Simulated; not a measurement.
**Na3Ga (Pm-3m): equation of state with a fit**

Where is the equilibrium volume of Na3Ga (Pm-3m), and how stiff is it? Aim: an equation of state with a fit, for Na3Ga (Pm-3m), run from a script.

All numbers are computed with an electronic-structure code, driven from Python. Level of theory: DFT PBEsol, plane waves, PAW.

### Step 1. The structure

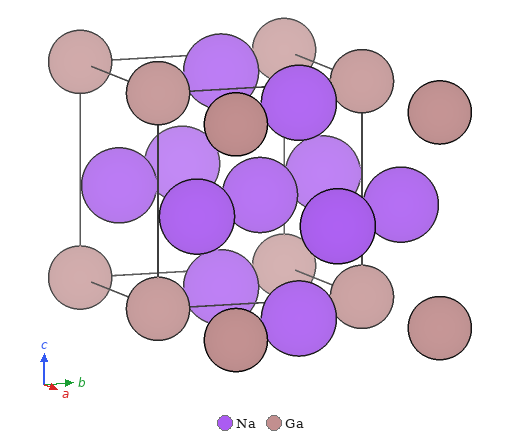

The starting structure, viewed slightly off an axis; sodium purple, gallium pink. 2×1×1 cells are drawn. Atoms on cell faces are repeated.

The script holds or builds the structure itself.

### Step 2. The script

Contents of eos_na3ga.py:

```python
import warnings

import dft as az
import numpy as np
from pymatgen.analysis.eos import EOS

VECTORS = np.array([
    [4.831935, 0.0, 0.0],
    [0.0, 4.831935, 0.0],
    [0.0, 0.0, 4.831935],
])
SITES = [
    ("Na", (0.5, 0.0, 0.5)),
    ("Na", (0.0, 0.5, 0.5)),
    ("Na", (0.5, 0.5, 0.0)),
    ("Ga", (0.0, 0.0, 0.0)),
]


def crystal_on(cell):
    crystal = az.Crystal(lattice=az.Lattice.of(cell))
    for symbol, position in SITES:
        crystal = crystal.atom(symbol, position)
    return crystal

warnings.simplefilter("ignore", az.DeckWarning)

volumes, energies = [], []
for scale in np.linspace(0.95, 1.07, 5):
    cell = VECTORS * scale ** (1 / 3)
    setup = (
        crystal_on(cell).calculation()
        .occupations("fermi_dirac", width=0.15)
        .basis(510)
        .scf(tolerance=1e-08)
        .functional("PBEsol")
        .kpoints(5, 5, 5)
    )
    r = setup.run().report
    volumes.append(abs(np.linalg.det(cell)) / len(SITES))
    energies.append(r["free_energy_ev"] / len(SITES))
    print(f"V = {volumes[-1]:8.4f} A^3/atom  F = {energies[-1]:.5f} eV/atom")

for form in ["vinet", "murnaghan"]:
    fit = EOS(eos_name=form).fit(volumes, energies)
    print(f"{form:18s} V0 {fit.v0:8.4f} A^3/atom  B0 {fit.b0_GPa:7.1f} GPa  B1 {fit.b1:5.2f}")
```

### Step 3. The input behind the calls

The engine receives this input (first run):

```yaml
crystal:
  lattice:
    - [4.750021972186999, 0.0, 0.0]
    - [0.0, 4.750021972186999, 0.0]
    - [0.0, 0.0, 4.750021972186999]
  atoms:
    - { symbol: Na, position: [0.5, 0.0, 0.5] }
    - { symbol: Na, position: [0.0, 0.5, 0.5] }
    - { symbol: Na, position: [0.5, 0.5, 0.0] }
    - { symbol: Ga, position: [0.0, 0.0, 0.0] }
basis:
  ecutwfc: 510.0
kpoints:
  mp_grid:
    grid: [5, 5, 5]
hamiltonian:
  xc: pbesol
scf:
  convergence:
    dr2_threshold: 1.0e-08
  occupations:
    method: fermi_dirac
    width: 0.15
```

### Step 4. Launch

The run is started by

```sh
> python eos_na3ga.py
```

The program printed:

```text
V =  26.7933 A^3/atom  F = -2042.64967 eV/atom
V =  27.6394 A^3/atom  F = -2042.65003 eV/atom
V =  28.4856 A^3/atom  F = -2042.64825 eV/atom
V =  29.3317 A^3/atom  F = -2042.64462 eV/atom
V =  30.1778 A^3/atom  F = -2042.63943 eV/atom
vinet              V0  27.3443 A^3/atom  B0    13.9 GPa  B1  4.09
murnaghan          V0  27.3438 A^3/atom  B0    13.9 GPa  B1  4.34
```

Run time: 11 s. Hardware: 1 thread of Arm Neoverse V1, shared host; peak memory 0.5 GiB.

### Step 5. Inputs of later runs

The engine's inputs for some of the other runs:

Run 2, against run 1:

```diff
@@ -3,3 +3,3 @@
-    - [4.750021972186999, 0.0, 0.0]
-    - [0.0, 4.750021972186999, 0.0]
-    - [0.0, 0.0, 4.750021972186999]
+    - [4.7995049289033815, 0.0, 0.0]
+    - [0.0, 4.7995049289033815, 0.0]
+    - [0.0, 0.0, 4.7995049289033815]
```

Run 3, against run 1:

```diff
@@ -3,3 +3,3 @@
-    - [4.750021972186999, 0.0, 0.0]
-    - [0.0, 4.750021972186999, 0.0]
-    - [0.0, 0.0, 4.750021972186999]
+    - [4.847988058126944, 0.0, 0.0]
+    - [0.0, 4.847988058126944, 0.0]
+    - [0.0, 0.0, 4.847988058126944]
```

Run 5, against run 1:

```diff
@@ -3,3 +3,3 @@
-    - [4.750021972186999, 0.0, 0.0]
-    - [0.0, 4.750021972186999, 0.0]
-    - [0.0, 0.0, 4.750021972186999]
+    - [4.942147193798138, 0.0, 0.0]
+    - [0.0, 4.942147193798138, 0.0]
+    - [0.0, 0.0, 4.942147193798138]
```

Lines on the test bed's own set-up are left out of the output.

### Step 6. What each run gave

The 5 runs, in the order started:

```
run  volume (Å³/atom)  energy from run 2 (meV/atom)  SCF cycles  CPU time (s)
  1            26.793                          0.36           8           1.8
  2            27.639                          0.00           7           1.6
  3            28.486                          1.79           7           1.6
  4            29.332                          5.41           7           1.9
  5            30.178                         10.61           7           1.7
```

Energies are free energies F = E - TS of the smeared occupations. 

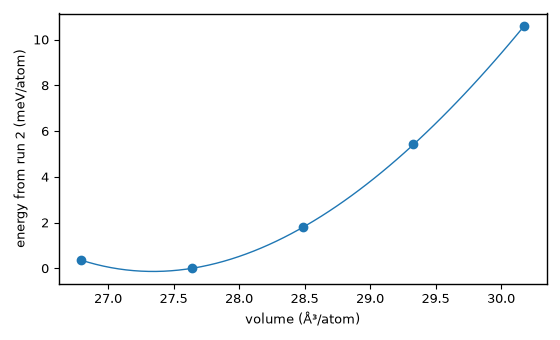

Energy against volume; the line is a third-order Birch-Murnaghan fit.

### Step 7. Outcome

| quantity | value |
| --- | --- |
| runs compared | 5 |
| range of energy | 10.61 meV/atom |
| lowest point, volume (Å³/atom) | 27.639 |
| equilibrium volume (fit) | 27.34 Å³/atom |
| bulk modulus (fit) | 14 GPa |

What this shows: A third-order Birch-Murnaghan fit through the 5 points (the script's own form differs a little) has its minimum at 27.34 Å³ an atom, 3.0 % below the typed cell, with a bulk modulus of 14 GPa and dB/dP = 4.2. From that minimum the energy rises by 0.5 meV an atom on the compressed side and 10.7 meV on the expanded side. The window is off centre, so dB/dP is rough. What to keep in mind:
- For a metal this k-point mesh is coarse: on a finer one energies can move by several to tens of meV an atom and pressures by half a GPa or more, differences at one mesh by less.
- A Fermi-Dirac width this large means warm electrons, whose thermal share enters the free energy.
- This cell is a computed structure, which may not be the phase found in nature.
